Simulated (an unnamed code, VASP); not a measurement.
# Cross-check of ZnO (zincite) between VASP and the unnamed code

Wanted: the spread between two codes on one cell, functional and k mesh. The cell comes out of the VASP series on this material, whose earlier steps may have relaxed, scaled or displaced it; both programs get it as it stands.

Calculated with the unnamed code; plane waves, with VASP 6.6.1 beside it; relaxation of cell and atoms at r2SCAN with rVV10 and relaxation of cell and atoms at HSE06.

**1. The structure**

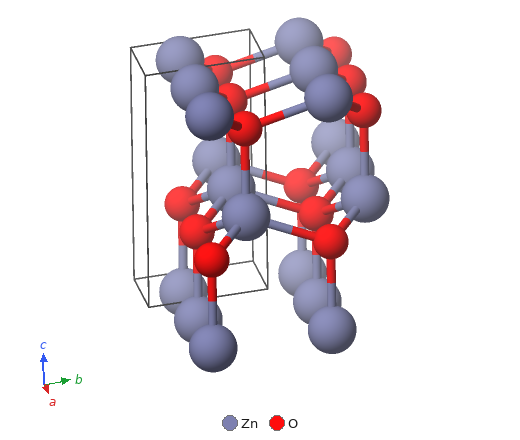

The starting structure, seen slightly off an axis (zinc blue, oxygen red). 3×2×1 cells are drawn. Some periodic images of atoms are drawn too.

Structure file:

```xyz
4
Lattice="3.2342 0.0000 0.0000 -1.6171 2.8009 0.0000 0.0000 0.0000 5.2058" Properties=species:S:1:pos:R:3 pbc="T T T"
Zn    1.6171    0.9336    5.2029
Zn    0.0000    1.8673    2.6000
O     0.0000    1.8673    4.5788
O     1.6171    0.9336    1.9759
```

**2. VASP: relaxation of cell and atoms, r2SCAN with rVV10**

The relaxed volume is the usual yardstick between codes: its relative difference is about their pressure difference at one cell divided by the bulk modulus.

Lines of VASP's logs that name or quote its potential files are left out.

The input, INCAR:

```
SYSTEM = ZnO
PREC = Accurate
ENCUT = 520
EDIFF = 1E-06
NELM = 100
ISMEAR = 0
SIGMA = 0.03
LREAL = .FALSE.
ALGO = Normal
METAGGA = R2SCAN
LUSE_VDW = .TRUE.
IVDW_NL = 2
BPARAM = 11.95
CPARAM = 0.0093
LASPH = .TRUE.
NBANDS = 24
LORBIT = 11
LWAVE = .FALSE.
LCHARG = .FALSE.
KPAR = 8
IBRION = 2
NSW = 50
ISIF = 3
EDIFFG = -0.006
```

The input, POSCAR:

```
ZnO
1.0
    3.2342288829      0.0000000000      0.0000000000
   -1.6171144415      2.8009243743      0.0000000000
    0.0000000000      0.0000000000      5.2057843145
Zn O
2 2
Direct
    0.6666666667      0.3333333333      0.9994430577
    0.3333333333      0.6666666667      0.4994430577
    0.3333333333      0.6666666667      0.8795669423
    0.6666666667      0.3333333333      0.3795669423
```

The input, KPOINTS:

```
Automatic mesh
0
Gamma
8 8 4
0 0 0
```

The projector-augmented-wave data sets are Zn and O (PBE family, release 64).

Command:

```console
mpirun -np 8 vasp_std
```

Numbers of over 12 decimals in the logs are rounded to 6 here.

The program printed:

```text
[banner, memory and clock lines left out]
running    8 mpi-ranks, on    1 nodes
 distrk:  each k-point on    1 cores,    8 groups
 distr:  one band on    1 cores,    1 groups

 POSCAR found type information on POSCAR ZnO
 POSCAR found :  2 types and       4 ions
|                                                                             |
|           W    W    AA    RRRRR   N    N  II  N    N   GGGG   !!!           |
|           W    W   A  A   R    R  NN   N  II  NN   N  G    G  !!!           |
|           W    W  A    A  R    R  N N  N  II  N N  N  G       !!!           |
|           W WW W  AAAAAA  RRRRR   N  N N  II  N  N N  G  GGG   !            |
|           WW  WW  A    A  R   R   N   NN  II  N   NN  G    G                |
|           W    W  A    A  R    R  N    N  II  N    N   GGGG   !!!           |
|                                                                             |
|     For optimal performance we recommend to set                             |
|       NCORE = 2 up to number-of-cores-per-socket                            |
|     NCORE specifies how many cores store one orbital (NPAR=cpu/NCORE).      |
|     This setting can greatly improve the performance of VASP for DFT.       |
|     The default, NCORE=1 might be grossly inefficient on modern             |
|     multi-core architectures or massively parallel machines. Do your        |
|     Unfortunately you need to use the default for GW and RPA                |
|     calculations (for HF NCORE is supported but not extensively tested      |
|     yet).                                                                   |
|                                                                             |

|                                                                             |
|               ----> ADVICE to this user running VASP <----                  |
|                                                                             |
|     You have switched on vdW-DFT.                                           |
|     This routine was written and supplied by Jiri Klimes. We recommend      |
|     that you carefully read and cite the following publications:            |
|       J. Klimes, D.R. Bowler, A. Michelides                                 |
|          J. Phys.: Cond Matt. 22 022201 (2010)                              |
|       J. Klimes, D.R. Bowler, A. Michelides                                 |
|          Phys. Rev. B. 83, 195131 (2011)                                    |
|     and references therein.                                                 |
|                                                                             |

|                                                                             |
|               ----> ADVICE to this user running VASP <----                  |
|                                                                             |
|     You enforced a specific xc type in the INCAR file but a different       |
|     [... a line on the potential file left out ...]
|     I HOPE YOU KNOW WHAT YOU ARE DOING!                                     |
|                                                                             |

 LDA part: xc-table for (None), standard interpolation
 POSCAR, INCAR and KPOINTS ok, starting setup
 FFT: planning ... GRIDC
 FFT: planning ... GRID_SOFT
 FFT: planning ... GRID
 WAVECAR not read
 entering main loop
       N       E                     dE             d eps       ncg     rms          rms(c)
Total rVV10 correction in eV:      0.9958161    37.3237487
Total rVV10 correction in eV:      0.9958161    37.3237487
Total rVV10 correction in eV:      0.9958161    37.3237487
Total rVV10 correction in eV:      0.9958161    37.3237487
Total rVV10 correction in eV:      0.9958161    37.3237487
Total rVV10 correction in eV:      0.9958161    37.3237487
Total rVV10 correction in eV:      0.9958161    37.3237487
Total rVV10 correction in eV:      0.9958161    37.3237487
DAV:   1     0.264426441603E+03    0.26443E+03   -0.19006E+04  1472   0.225E+03
DAV:   2    -0.165796302771E+02   -0.28101E+03   -0.26678E+03  1528   0.433E+02
DAV:   3    -0.450363557180E+02   -0.28457E+02   -0.28222E+02  1696   0.144E+02
DAV:   4    -0.454730303569E+02   -0.43667E+00   -0.43655E+00  1584   0.189E+01
DAV:   5    -0.454754245920E+02   -0.23942E-02   -0.23942E-02  1704   0.136E+00    0.144E+01
Total rVV10 correction in eV:      1.0361141    37.3237503
Total rVV10 correction in eV:      1.0361141    37.3237503
[...]
DAV:   8    -0.352836602274E+02   -0.12371E-01   -0.58046E-01  2192   0.944E+00    0.285E+00
Total rVV10 correction in eV:      1.0643756    37.3237502
Total rVV10 correction in eV:      1.0643756    37.3237502
Total rVV10 correction in eV:      1.0643756    37.3237502
Total rVV10 correction in eV:      1.0643756    37.3237502
Total rVV10 correction in eV:      1.0643756    37.3237502
Total rVV10 correction in eV:      1.0643756    37.3237502
Total rVV10 correction in eV:      1.0643756    37.3237502
Total rVV10 correction in eV:      1.0643756    37.3237502
DAV:   9    -0.352529693820E+02    0.30691E-01   -0.12758E-01  1568   0.351E+00    0.525E-01
Total rVV10 correction in eV:      1.0653750    37.3237502
Total rVV10 correction in eV:      1.0653750    37.3237502
Total rVV10 correction in eV:      1.0653750    37.3237502
[...]
DAV:  14    -0.352500640055E+02   -0.10529E-05   -0.11196E-05  1680   0.314E-02    0.132E-02
Total rVV10 correction in eV:      1.0653968    37.3237502
Total rVV10 correction in eV:      1.0653968    37.3237502
Total rVV10 correction in eV:      1.0653968    37.3237502
Total rVV10 correction in eV:      1.0653968    37.3237502
Total rVV10 correction in eV:      1.0653968    37.3237502
Total rVV10 correction in eV:      1.0653968    37.3237502
Total rVV10 correction in eV:      1.0653968    37.3237502
Total rVV10 correction in eV:      1.0653968    37.3237502
DAV:  15    -0.352500657115E+02   -0.17060E-05   -0.60729E-06  1504   0.214E-02    0.361E-03
Total rVV10 correction in eV:      1.0654011    37.3237502
Total rVV10 correction in eV:      1.0654011    37.3237502
Total rVV10 correction in eV:      1.0654011    37.3237502
Total rVV10 correction in eV:      1.0654011    37.3237502
Total rVV10 correction in eV:      1.0654011    37.3237502
Total rVV10 correction in eV:      1.0654011    37.3237502
Total rVV10 correction in eV:      1.0654011    37.3237502
Total rVV10 correction in eV:      1.0654011    37.3237502
DAV:  16    -0.352500649686E+02    0.74291E-06   -0.65676E-07   848   0.117E-02
Total rVV10 correction in eV:      1.0653929    37.3237502
Total rVV10 correction in eV:      1.0653929    37.3237502
Total rVV10 correction in eV:      1.0653929    37.3237502
Total rVV10 correction in eV:      1.0653929    37.3237502
Total rVV10 correction in eV:      1.0653929    37.3237502
Total rVV10 correction in eV:      1.0653929    37.3237502
Total rVV10 correction in eV:      1.0653929    37.3237502
Total rVV10 correction in eV:      1.0653929    37.3237502
Total rVV10 correction in eV:      1.0654012    37.3237502
Total rVV10 correction in eV:      1.0654012    37.3237502
Total rVV10 correction in eV:      1.0654012    37.3237502
Total rVV10 correction in eV:      1.0654012    37.3237502
Total rVV10 correction in eV:      1.0654012    37.3237502
Total rVV10 correction in eV:      1.0654012    37.3237502
Total rVV10 correction in eV:      1.0654012    37.3237502
Total rVV10 correction in eV:      1.0654012    37.3237502
   1 F= -.35250065E+02 E0= -.35250065E+02  d E =-.352501E+02
 curvature:   0.00 expect dE= 0.000E+00 dE for cont linesearch  0.000E+00
 trial: gam= 0.00000 g(F)=  0.133E-05 g(S)=  0.160E-04 ort = 0.000E+00 (trialstep = 0.100E+01)
 search vector abs. value=  0.173E-04
 bond charge predicted
       N       E                     dE             d eps       ncg     rms          rms(c)
Total rVV10 correction in eV:      1.0654268    37.3237502
Total rVV10 correction in eV:      1.0654268    37.3237502
Total rVV10 correction in eV:      1.0654268    37.3237502
Total rVV10 correction in eV:      1.0654268    37.3237502
Total rVV10 correction in eV:      1.0654268    37.3237502
Total rVV10 correction in eV:      1.0654268    37.3237502
Total rVV10 correction in eV:      1.0654268    37.3237502
Total rVV10 correction in eV:      1.0654268    37.3237502
DAV:   1    -0.352502349123E+02   -0.16920E-03   -0.29075E-03  1704   0.946E-01    0.972E-02
Total rVV10 correction in eV:      1.0651381    37.3237501
Total rVV10 correction in eV:      1.0651381    37.3237501
Total rVV10 correction in eV:      1.0651381    37.3237501
Total rVV10 correction in eV:      1.0651381    37.3237501
Total rVV10 correction in eV:      1.0651381    37.3237501
Total rVV10 correction in eV:      1.0651381    37.3237501
Total rVV10 correction in eV:      1.0651381    37.3237501
Total rVV10 correction in eV:      1.0651381    37.3237501
DAV:   2    -0.352501298864E+02    0.10503E-03   -0.58083E-04  1800   0.478E-01    0.383E-02
Total rVV10 correction in eV:      1.0651371    37.3237501
Total rVV10 correction in eV:      1.0651371    37.3237501
Total rVV10 correction in eV:      1.0651371    37.3237501
Total rVV10 correction in eV:      1.0651371    37.3237501
Total rVV10 correction in eV:      1.0651371    37.3237501
Total rVV10 correction in eV:      1.0651371    37.3237501
Total rVV10 correction in eV:      1.0651371    37.3237501
Total rVV10 correction in eV:      1.0651371    37.3237501
DAV:   3    -0.352501064110E+02    0.23475E-04   -0.11921E-05  1992   0.901E-02    0.215E-02
Total rVV10 correction in eV:      1.0651491    37.3237501
Total rVV10 correction in eV:      1.0651491    37.3237501
Total rVV10 correction in eV:      1.0651491    37.3237501
Total rVV10 correction in eV:      1.0651491    37.3237501
Total rVV10 correction in eV:      1.0651491    37.3237501
Total rVV10 correction in eV:      1.0651491    37.3237501
Total rVV10 correction in eV:      1.0651491    37.3237501
Total rVV10 correction in eV:      1.0651491    37.3237501
DAV:   4    -0.352500888302E+02    0.17581E-04   -0.69311E-06  2112   0.442E-02    0.170E-03
Total rVV10 correction in eV:      1.0651462    37.3237501
Total rVV10 correction in eV:      1.0651462    37.3237501
Total rVV10 correction in eV:      1.0651462    37.3237501
Total rVV10 correction in eV:      1.0651462    37.3237501
Total rVV10 correction in eV:      1.0651462    37.3237501
Total rVV10 correction in eV:      1.0651462    37.3237501
Total rVV10 correction in eV:      1.0651462    37.3237501
Total rVV10 correction in eV:      1.0651462    37.3237501
DAV:   5    -0.352500889222E+02   -0.92015E-07   -0.18741E-06  1048   0.157E-02
Total rVV10 correction in eV:      1.0651435    37.3237501
Total rVV10 correction in eV:      1.0651435    37.3237501
Total rVV10 correction in eV:      1.0651435    37.3237501
Total rVV10 correction in eV:      1.0651435    37.3237501
Total rVV10 correction in eV:      1.0651435    37.3237501
Total rVV10 correction in eV:      1.0651435    37.3237501
Total rVV10 correction in eV:      1.0651435    37.3237501
Total rVV10 correction in eV:      1.0651435    37.3237501
Total rVV10 correction in eV:      1.0651455    37.3237501
Total rVV10 correction in eV:      1.0651455    37.3237501
Total rVV10 correction in eV:      1.0651455    37.3237501
Total rVV10 correction in eV:      1.0651455    37.3237501
Total rVV10 correction in eV:      1.0651455    37.3237501
Total rVV10 correction in eV:      1.0651455    37.3237501
Total rVV10 correction in eV:      1.0651455    37.3237501
Total rVV10 correction in eV:      1.0651455    37.3237501
   2 F= -.35250089E+02 E0= -.35250089E+02  d E =-.239537E-04
 trial-energy change:   -0.000024  1 .order   -0.000005   -0.000017    0.000007
 step:   0.9490(harm=  0.7236)  dis= 0.00012  next Energy=   -35.250089 (dE=-0.241E-04)
 reached required accuracy - stopping structural energy minimisation
```

Parts of OUTCAR (step 2):

```text
ion  position               nearest neighbor table
   1  0.667  0.333  0.999-   3 1.97   3 1.97   3 1.97   4 1.98
   2  0.333  0.667  0.499-   4 1.97   4 1.97   4 1.97   3 1.98
   3  0.333  0.667  0.880-   1 1.97   1 1.97   1 1.97   2 1.98
   4  0.667  0.333  0.380-   2 1.97   2 1.97   2 1.97   1 1.98

  LATTYP: Found a hexagonal cell.
 ALAT       =     3.2342288829
 C/A-ratio  =     1.6095905710

 Subroutine GETGRP returns: Found 12 space group operations
 (whereof  6 operations were pure point group operations)

The static configuration has the point symmetry C_3v.
 The point group associated with its full space group is C_6v.

 Found     30 irreducible k-points:

   k-points           NKPTS =     30   k-points in BZ     NKDIM =     30   number of bands    NBANDS=     24

   dimension x,y,z NGX =    24 NGY =   24 NGZ =   40
   dimension x,y,z NGXF=    48 NGYF=   48 NGZF=   80

   ENCUT  =  520.0 eV  38.22 Ry    6.18 a.u.   6.01  6.01  9.68*2*pi/ulx,y,z

   NELECT =      36.0000    total number of electrons

 k-points in reciprocal lattice and weights: Automatic mesh
   0.00000000  0.00000000  0.00000000       0.004
   0.12500000  0.00000000  0.00000000       0.023
   0.25000000  0.00000000  0.00000000       0.023
   0.37500000  0.00000000  0.00000000       0.023
   0.50000000  0.00000000  0.00000000       0.012
   0.12500000  0.12500000  0.00000000       0.023
   0.25000000  0.12500000  0.00000000       0.047
   0.37500000  0.12500000  0.00000000       0.047
   0.25000000  0.25000000  0.00000000       0.023
[...]
0.25000000  0.25000000  0.50000000       0.023
   0.37500000  0.25000000  0.50000000       0.023

 average (electrostatic) potential at core
       1 -41.2483       2 -41.2483       3 -76.8567       4 -76.8567

 E-fermi :   1.0724

 k-point     1 :       0.0000    0.0000    0.0000
  band No.  band energies     occupation
    ...
     14       0.1090      2.00000
     15       0.1090      2.00000
     16       0.8279      2.00000
     17       0.9273      2.00000
     18       0.9274      2.00000
     19       2.1079      0.00000
     20       6.7645      0.00000
     21       9.7108      0.00000
     22      14.6276      0.00000
     23      14.6278      0.00000
    ...

 k-point     2 :       0.1250    0.0000    0.0000
  band No.  band energies     occupation
    ...
     14      -0.4411      2.00000
     15      -0.1034      2.00000
     16       0.1703      2.00000
     17       0.7210      2.00000
     18       0.8116      2.00000
     19       3.0817      0.00000
     20       7.4076      0.00000
     21       9.6836      0.00000
     22      13.1083      0.00000
     23      14.8024      0.00000
    ...

 k-point     3 :       0.2500    0.0000    0.0000
  band No.  band energies     occupation
    ...
     14      -1.6013      2.00000
     15      -0.7788      2.00000
     16      -0.6187      2.00000
     17       0.3957      2.00000
     18       0.5144      2.00000
     19       4.6106      0.00000
     20       8.6469      0.00000
     21       9.5814      0.00000
     22      11.1969      0.00000
     23      13.3585      0.00000
    ...

  Total        0.0125187      0.0125187      0.0209253     -0.0000000     -0.0000000      0.0000000
  in kB        0.4255955      0.4255955      0.7113949     -0.0000000     -0.0000000      0.0000000
  external PRESSURE =       0.5208619 kB  Pullay stress =       0.0000000 kB

  energy-cutoff  :      520.00
  volume of cell :       47.13
      direct lattice vectors                 reciprocal lattice vectors
     3.233227701  0.000000000  0.000000000     0.309288455  0.178567773 -0.000000000
    -1.616613851  2.800057325  0.000000000    -0.000000000  0.357135545 -0.000000000
     0.000000000  0.000000000  5.205581878     0.000000000 -0.000000000  0.192101483

 POSITION                                       TOTAL-FORCE (eV/Angst)
 -----------------------------------------------------------------------------------
      1.61661      0.93335      5.20281         0.000000     -0.000000      0.003819
     -0.00000      1.86670      2.60002         0.000000      0.000000      0.003819
     -0.00000      1.86670      4.57853        -0.000000     -0.000000     -0.003819
      1.61661      0.93335      1.97574        -0.000000     -0.000000     -0.003819
 -----------------------------------------------------------------------------------
    total drift:                                0.000001      0.000001     -0.068702

  FREE ENERGIE OF THE ION-ELECTRON SYSTEM (eV)
  ---------------------------------------------------
  free  energy   TOTEN  =       -35.2500889222 eV

  energy  without entropy=      -35.2500889222  energy(sigma->0) =      -35.25008892

 reached required accuracy - stopping structural energy minimisation

 total charge
# of ion       s       p       d       tot
------------------------------------------
    1        0.439   0.490   9.923  10.852
    2        0.439   0.490   9.923  10.852
    3        1.552   3.486   0.000   5.039
    4        1.552   3.486   0.000   5.039
--------------------------------------------------
tot          3.983   7.952  19.846  31.781

[... 3 further parts left out ...]
```

CONTCAR:

```
ZnO
   1.00000000000000
     3.2332277009161183    0.0000000000000179    0.0000000000000000
    -1.6166138505080281    2.8000573252680869    0.0000000000000000
     0.0000000000000000    0.0000000000000000    5.2055818784762042
  Zn              O
     2     2
Direct
     0.6666666667000030    0.3333333332999970    0.9994674066737242
     0.3333333332999970    0.6666666667000030    0.4994674066737242
     0.3333333332999970    0.6666666667000030    0.8795425933262767
     0.6666666667000030    0.3333333332999970    0.3795425933262768
```

[end of part 1 of 2]

[Lines on the potential files, build, host, timing and source positions are cut from VASP's logs without a mark.]

[Logs are printed without paths, hosts, clocks, repeated set-up lines and the standing remarks that a program may print on its own settings, such as how far it seeks lower states.]

[Hosts, paths, dates, database ids (printed as entryN), source tags and the programs' standing remarks are cut or masked in the printed files.]
